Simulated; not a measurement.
# Bands of TiSeS along high-symmetry lines

A single layer of TiSeS with a hexagonal cell, 3.0 Å from its lowest to its highest nuclei; a = 3.474 Å in the plane. These bands were taken from a PBE calculation by the program (a plane-wave cutoff of 420 eV and 9 × 9 × 1 k-points). Zero is the Fermi level.

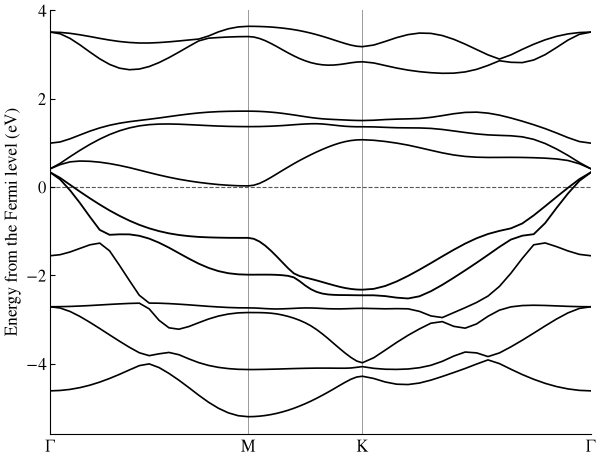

There is no gap: two bands pass through the Fermi level on the path. The lowest of them runs from −2.52 eV between K and Γ (about 20 % of the way from K) to 0.33 eV at Γ. Another, higher up, runs from −2.33 eV at K to 0.33 eV at Γ. Spin–orbit coupling isn't included.

Measured cost: 6.2 s on 4 threads of Arm Neoverse V2, shared host (SCF and bands, PBE, TiSeS, 3 atoms, k-mesh 9×9×1, cutoff 420 eV).
